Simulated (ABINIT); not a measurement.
# KI (Pm-3m): G0W0 in ABINIT against the exchange cutoff

How does the gap of KI (Pm-3m) converge in the exchange cutoff?

Main program and level: ABINIT 10.8.3; LDA and many-body steps on it, plane waves.

### Step 1. The starting structure

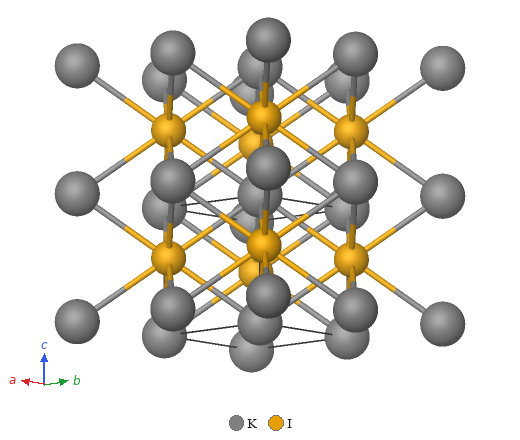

The starting structure, seen from a free direction (potassium grey, iodine orange). 2×2×2 cells are drawn. Some periodic images of atoms are drawn too.

Structure file:

```cif
data_structure
_symmetry_space_group_name_H-M 'Pm-3m'
_symmetry_Int_Tables_number 221
_cell_length_a 4.2912
_cell_length_b 4.2912
_cell_length_c 4.2912
_cell_angle_alpha 90.000
_cell_angle_beta 90.000
_cell_angle_gamma 90.000
_cell_volume 79.02
loop_
_atom_site_label
_atom_site_type_symbol
_atom_site_symmetry_multiplicity
_atom_site_Wyckoff_symbol
_atom_site_fract_x
_atom_site_fract_y
_atom_site_fract_z
_atom_site_occupancy
K1 K 1 a 0.00000 0.00000 0.00000 1
I1 I 1 b 0.50000 0.50000 0.50000 1
```

The cell and positions are those that the Materials Project relaxed with its own functionals (PBE, PBE+U or r2SCAN), kept fixed. This is not the form that KI usually takes at ambient conditions. Spin-orbit coupling is left out unless a step names it.

### Step 2. Screening, 2×2×2 mesh, 40 bands, screening to 106.1 eV

This step: ABINIT 10.8.3; RPA screening on LDA, plane waves, norm-conserving pseudopotentials.

The RPA dielectric matrix is built and inverted for each q.

run.abi

```
acell 3*1.0 Angstrom
rprim 
  4.291196660000 0.000000000000 0.000000000000
  0.000000000000 4.291196660000 0.000000000000
  0.000000000000 0.000000000000 4.291196660000
ntypat 2
znucl 19 53
natom 2
typat 1 2
xred 
  0.000000000000 0.000000000000 0.000000000000
  0.500000000000 0.500000000000 0.500000000000
pp_dirpath "pseudos"
pseudos "K.upf, I.upf"
ecut 32
ngkpt 2 2 2
nshiftk 1
shiftk 0 0 0
kptopt 1
chksymbreak 0
istwfk *1
occopt 1
irdwfk 1
optdriver 3
nband 40
ecuteps 3.9
inclvkb 2
awtr 1
symchi 1
indata_prefix "in"
outdata_prefix "out"
tmpdata_prefix "tmp"
```

Launch:

```
$ OMP_NUM_THREADS=1 mpirun -n 4 abinit run.abi > log
```

What it wrote:

```text
.Version 10.8.3 of ABINIT. v10.8.2 released Aug 2026.

 Symmetries : space group Pm -3 m (#221); Bravais cP (primitive cubic)
[... echo of the input left out ...]
== DATASET  1 ==================================================================
-   mpi_nproc: 4, omp_nthreads: 1 (-1 if OMP is not activated)

--- !DatasetInfo
iteration_state: {dtset: 1, }
dimensions: {natom: 2, nkpt: 4, mband: 40, nsppol: 1, nspinor: 1, nspden: 1, mpw: 4636, }
cutoff_energies: {ecut:  32.0, pawecutdg:  -1.0, }
electrons: {nelect:   1.60000000E+01, charge:   0.00000000E+00, occopt:   1.00000000E+00, tsmear:   1.00000000E-02, }

 SCREENING: Calculation of the susceptibility and dielectric matrices

 Based on a program developped by R.W. Godby, V. Olevano, G. Onida, and L. Reining.
 Incorporated in ABINIT by V. Olevano, G.-M. Rignanese, and M. Torrent.
.Using double precision arithmetic ; gwpc =  8

[... cell and pseudopotentials left out ...]
--------------------------------------------------------------------------------

 ==== K-mesh for the wavefunctions ====
 Number of points in the irreducible wedge :     4
[... list of points left out ...]
 Together with 48 symmetry operations and time-reversal symmetry
 yields     8 points in the full Brillouin Zone.

 ==== Q-mesh for the screening function ====
 Number of points in the irreducible wedge :     4
[... list of points left out ...]
 Together with 48 symmetry operations and time-reversal symmetry
 yields     8 points in the full Brillouin Zone.

 setmesh: FFT mesh size selected  =    27x   27x   27
          total number of points  =        19683

 vcoul_init : cutoff-mode = AUXILIARY_FUNCTION
 q-points for optical limit:   1
     1)      0.000010    0.000020    0.000030

- screening: taking advantage of time-reversal symmetry
- Maximum band index for partially occupied states nbvw = 8
- Remaining bands to be divided among processors   nbcw = 32
- Number of bands treated by each node ~8

 Number of electrons calculated from density =   16.0000; Expected =   16.0000
 average of density, n =  0.030005
 r_s =    1.9964
 omega_plasma =   16.7090 [eV]

 calculating chi0 at frequencies [eV] :
  1    0.000000E+00    0.000000E+00
  2    0.000000E+00    1.670897E+01

--------------------------------------------------------------------------------
  q-point number  1        q = ( 0.000000, 0.000000, 0.000000) [r.l.u.]
--------------------------------------------------------------------------------
[... chi0 elements left out ...]
 For q-point:  0.000010 0.000020 0.000030
  dielectric constant =   4.7922
  dielectric constant without local fields =   5.7419

  Average fulfillment of the sum rule on Im[epsilon] for q-point    1 :     55.87  [%]
[... wings left out ...]
  q-point number  2        q = ( 0.500000, 0.000000, 0.000000) [r.l.u.]
--------------------------------------------------------------------------------
[... chi0 elements left out ...]
  Average fulfillment of the sum rule on Im[epsilon] for q-point    2 :     69.49  [%]

 [... 2 further q-points ...]
```

Wall time 3.3 s (4 MPI ranks of Arm Neoverse V1, shared host); peak memory 0.44 GiB; 13 s of CPU time.

This step gave:

```yaml
eps_infinity_with_local_fields_on_this_mesh_along_the_program_s_q_direction: 4.792
the_same_without_local_fields: 5.742
plasma_frequency: 16.71 eV
plane_waves_in_the_screening_matrix: 179
```

Local fields lower ε∞ by 17 %. On a Γ-centred mesh this coarse the value itself is usually too large, while a short band sum pulls it down.

### Step 3. 3.2 Ha

This step: G0W0 on LDA, plane waves, norm-conserving pseudopotentials.

run.abi: that of step 2 with these lines changed.

```diff
@@ -23,8 +23,17 @@
 irdwfk 1
-optdriver 3
+optdriver 4
 nband 40
+gwcalctyp 0
+ecutsigx 3.2
+symsigma 1
+nkptgw 2
+kptgw 
+  0.5000000000 0.5000000000 0.0000000000
+  0.0000000000 0.0000000000 0.0000000000
+bdgw 
+  6 10
+  6 11
 ecuteps 3.9
-inclvkb 2
-awtr 1
-symchi 1
+irdscr 1
+ppmodel 1
 indata_prefix "in"
```

What it wrote:

```text
.Version 10.8.3 of ABINIT. v10.8.2 released Aug 2026.

 Symmetries : space group Pm -3 m (#221); Bravais cP (primitive cubic)
[... echo of the input left out ...]
== DATASET  1 ==================================================================
-   mpi_nproc: 4, omp_nthreads: 1 (-1 if OMP is not activated)

--- !DatasetInfo
iteration_state: {dtset: 1, }
dimensions: {natom: 2, nkpt: 4, mband: 40, nsppol: 1, nspinor: 1, nspden: 1, mpw: 4636, }
cutoff_energies: {ecut:  32.0, pawecutdg:  -1.0, }
electrons: {nelect:   1.60000000E+01, charge:   0.00000000E+00, occopt:   1.00000000E+00, tsmear:   1.00000000E-02, }

 SIGMA: Calculation of the GW corrections

 Based on a program developped by R.W. Godby, V. Olevano, G. Onida, and L. Reining.
 Incorporated in ABINIT by V. Olevano, G.-M. Rignanese, and M. Torrent.
.Using double precision arithmetic ; gwpc =  8

[... cell and pseudopotentials left out ...]
--------------------------------------------------------------------------------

 ==== K-mesh for the wavefunctions ====
 Number of points in the irreducible wedge :     4
[... list of points left out ...]
 Together with 48 symmetry operations and time-reversal symmetry
 yields     8 points in the full Brillouin Zone.

 ==== Q-mesh for screening function ====
 Number of points in the irreducible wedge :     4
[... list of points left out ...]
 Together with 48 symmetry operations and time-reversal symmetry
 yields     8 points in the full Brillouin Zone.

 vcoul_init : cutoff-mode = AUXILIARY_FUNCTION
 q-points for optical limit:   1
     1)      0.000010    0.000020    0.000030
 setmesh: FFT mesh size selected  =    27x   27x   27
          total number of points  =        19683

 Number of electrons calculated from density =   16.0000; Expected =   16.0000
 average of density, n =  0.030005
 r_s =    1.9964
 omega_plasma =   16.7090 [eV]

 === KS Band Gaps ===
  >>>> For spin  1
   Minimum direct gap =   3.3522 [eV], located at k-point      :   0.0000  0.0000  0.0000
   Fundamental gap    =   2.9838 [eV], Top of valence bands at :   0.5000  0.5000  0.0000
                                       Bottom of conduction at :   0.0000  0.0000  0.0000
 SIGMA fundamental parameters:
 PLASMON POLE MODEL  1
 number of plane-waves for SigmaX                  147
 number of plane-waves for SigmaC and W            147
 number of plane-waves for wavefunctions          4625
 number of bands                                    40
 number of independent spin polarizations            1
 number of spinorial components                      1
 number of k-points in IBZ                           4
 number of q-points in IBZ                           4
 number of symmetry operations                      48
 number of k-points in BZ                            8
 number of q-points in BZ                            8
 number of frequencies for dSigma/dE                 9
 frequency step for dSigma/dE [eV]                0.25
 number of omega for Sigma on real axis              0
 max omega for Sigma on real axis  [eV]           0.00
 zcut for avoiding poles [eV]                     0.10

 EPSILON^-1 parameters (SCR file):
 dimension of the eps^-1 matrix on file            179
 dimension of the eps^-1 matrix used               147
 number of plane-waves for wavefunctions          4625
 number of bands                                    40
 number of q-points in IBZ                           4
 number of frequencies                               2
 number of real frequencies                          1
 number of imag frequencies                          1

 matrix elements of self-energy operator (all in [eV])

 Perturbative Calculation

--- !SelfEnergy_ee
iteration_state: {dtset: 1, }
kpoint     : [   0.500,    0.500,    0.000, ]
spin       : 1
KS_gap     :    3.663
QP_gap     :    5.584
Delta_QP_KS:    1.921
data: !SigmaeeData |
     Band     E0 <VxcDFT>   SigX SigC(E0)      Z dSigC/dE  Sig(E)    E-E0       E
        6  -0.429 -10.326 -13.394   2.188   0.802  -0.247 -11.031  -0.705  -1.134
        7  -0.429 -10.326 -13.394   2.188   0.802  -0.247 -11.031  -0.705  -1.134
        8   1.313 -11.349 -14.305   2.271   0.807  -0.239 -11.902  -0.553   0.760
        9   4.976  -7.412  -2.809  -2.963   0.834  -0.199  -6.044   1.368   6.344
       10   6.804  -8.569  -3.318  -2.994   0.833  -0.201  -6.690   1.879   8.682

--- !SelfEnergy_ee
iteration_state: {dtset: 1, }
kpoint     : [   0.000,    0.000,    0.000, ]
spin       : 1
KS_gap     :    3.352
QP_gap     :    5.314
Delta_QP_KS:    1.962
data: !SigmaeeData |
     Band     E0 <VxcDFT>   SigX SigC(E0)      Z dSigC/dE  Sig(E)    E-E0       E
        6   0.944 -11.106 -14.075   2.240   0.806  -0.241 -11.693  -0.587   0.358
        7   0.944 -11.106 -14.075   2.240   0.806  -0.241 -11.693  -0.587   0.358
        8   0.944 -11.106 -14.075   2.240   0.806  -0.241 -11.693  -0.587   0.358
        9   4.297  -7.545  -2.816  -3.081   0.835  -0.198  -6.170   1.375   5.672
       10   5.876  -7.801  -2.918  -2.968   0.833  -0.201  -6.206   1.595   7.471
       11   5.876  -7.801  -2.918  -2.968   0.833  -0.201  -6.206   1.595   7.471

== END DATASET(S) ==============================================================
================================================================================

 -outvars: echo values of variables after computation  --------
           etotal      0.0000000000E+00
            nband          40
             nkpt           4
          spgroup         221
 [... the other variables as echoed above ...]

 Calculation completed.
```

Wall time 3.2 s (4 MPI ranks); peak memory 0.41 GiB.

Numbers from this step:

```yaml
g0w0_gap_on_the_points_computed: 4.912 eV
starting_gap_on_the_mesh: 2.984 eV
k_of_the_valence_top: 0.5, 0.5, 0
k_of_the_conduction_bottom: 0, 0, 0
z_at_the_valence_top: 0.807
z_at_the_conduction_bottom: 0.835
least_direct_g0w0_gap_on_the_computed_points: 5.314 eV
```

### Step 4. 6.4 Ha

run.abi: that of step 3 with these lines changed.

```diff
@@ -26,3 +26,3 @@
 gwcalctyp 0
-ecutsigx 3.2
+ecutsigx 6.4
 symsigma 1
```

What it wrote:

```text
.Version 10.8.3 of ABINIT. v10.8.2 released Aug 2026.

 Symmetries : space group Pm -3 m (#221); Bravais cP (primitive cubic)
[... echo of the input left out ...]
== DATASET  1 ==================================================================
-   mpi_nproc: 4, omp_nthreads: 1 (-1 if OMP is not activated)

--- !DatasetInfo
iteration_state: {dtset: 1, }
dimensions: {natom: 2, nkpt: 4, mband: 40, nsppol: 1, nspinor: 1, nspden: 1, mpw: 4636, }
cutoff_energies: {ecut:  32.0, pawecutdg:  -1.0, }
electrons: {nelect:   1.60000000E+01, charge:   0.00000000E+00, occopt:   1.00000000E+00, tsmear:   1.00000000E-02, }

 SIGMA: Calculation of the GW corrections

 Based on a program developped by R.W. Godby, V. Olevano, G. Onida, and L. Reining.
 Incorporated in ABINIT by V. Olevano, G.-M. Rignanese, and M. Torrent.
.Using double precision arithmetic ; gwpc =  8

[... cell and pseudopotentials left out ...]
--------------------------------------------------------------------------------

 ==== K-mesh for the wavefunctions ====
 Number of points in the irreducible wedge :     4
[... list of points left out ...]
 Together with 48 symmetry operations and time-reversal symmetry
 yields     8 points in the full Brillouin Zone.

 ==== Q-mesh for screening function ====
 Number of points in the irreducible wedge :     4
[... list of points left out ...]
 Together with 48 symmetry operations and time-reversal symmetry
 yields     8 points in the full Brillouin Zone.

 vcoul_init : cutoff-mode = AUXILIARY_FUNCTION
 q-points for optical limit:   1
     1)      0.000010    0.000020    0.000030
 setmesh: FFT mesh size selected  =    30x   30x   30
          total number of points  =        27000

 Number of electrons calculated from density =   16.0000; Expected =   16.0000
[...]
number of omega for Sigma on real axis              0
 max omega for Sigma on real axis  [eV]           0.00
 zcut for avoiding poles [eV]                     0.10

 EPSILON^-1 parameters (SCR file):
 dimension of the eps^-1 matrix on file            179
 dimension of the eps^-1 matrix used               179
 number of plane-waves for wavefunctions          4625
 number of bands                                    40
 number of q-points in IBZ                           4
 number of frequencies                               2
 number of real frequencies                          1
 number of imag frequencies                          1

 matrix elements of self-energy operator (all in [eV])

 Perturbative Calculation

--- !SelfEnergy_ee
iteration_state: {dtset: 1, }
kpoint     : [   0.500,    0.500,    0.000, ]
spin       : 1
KS_gap     :    3.663
QP_gap     :    5.478
Delta_QP_KS:    1.815
data: !SigmaeeData |
     Band     E0 <VxcDFT>   SigX SigC(E0)      Z dSigC/dE  Sig(E)    E-E0       E
        6  -0.429 -10.326 -13.496   2.186   0.801  -0.248 -11.115  -0.789  -1.218
        7  -0.429 -10.326 -13.496   2.186   0.801  -0.248 -11.115  -0.789  -1.218
        8   1.313 -11.349 -14.376   2.268   0.806  -0.240 -11.961  -0.612   0.701
[...]
--- !SelfEnergy_ee
iteration_state: {dtset: 1, }
kpoint     : [   0.000,    0.000,    0.000, ]
spin       : 1
KS_gap     :    3.352
QP_gap     :    5.221
Delta_QP_KS:    1.868
data: !SigmaeeData |
     Band     E0 <VxcDFT>   SigX SigC(E0)      Z dSigC/dE  Sig(E)    E-E0       E
[...]
10   5.876  -7.801  -3.106  -2.962   0.833  -0.201  -6.358   1.443   7.319
       11   5.876  -7.801  -3.106  -2.962   0.833  -0.201  -6.358   1.443   7.319

== END DATASET(S) ==============================================================
================================================================================

 -outvars: echo values of variables after computation  --------
           etotal      0.0000000000E+00
            nband          40
             nkpt           4
          spgroup         221
 [... the other variables as echoed above ...]

 Calculation completed.
```

It took 3.5 s on 4 MPI ranks; peak memory 0.42 GiB.

Numbers from this step:

```
G0W0 gap on the points computed              : 4.807 eV
starting gap on the mesh                     : 2.984 eV
k of the valence top                         : 0.5, 0.5, 0
k of the conduction bottom                   : 0, 0, 0
Z at the valence top                         : 0.806
Z at the conduction bottom                   : 0.835
least direct G0W0 gap on the computed points : 5.221 eV
```

[end of part 1 of 2]

[Paths, hosts, dates, memory and timing lines, banners, echoed tables and standing remarks are left out of the program output.]

[Logs are printed without paths, hosts, clocks, repeated set-up lines and the standing remarks that a program may print on its own settings, such as how far it seeks lower states.]

[Runs of the session that timed out or met a known fault of the program may be left out.]

[Hosts, paths, dates, database ids (printed as entryN), source tags and the programs' standing remarks are cut or masked in the printed files.]

[G0W0 gaps are taken among the corrected bands and points alone; a level outside them can change the order at an edge.]

[Where the unnamed code stands beside ABINIT at settings called matched, ABINIT's density can come from a denser mesh and the files from another edition; pairs whose starting gaps differed by over 0.03 eV were left out, so agreement reads better than it is.]
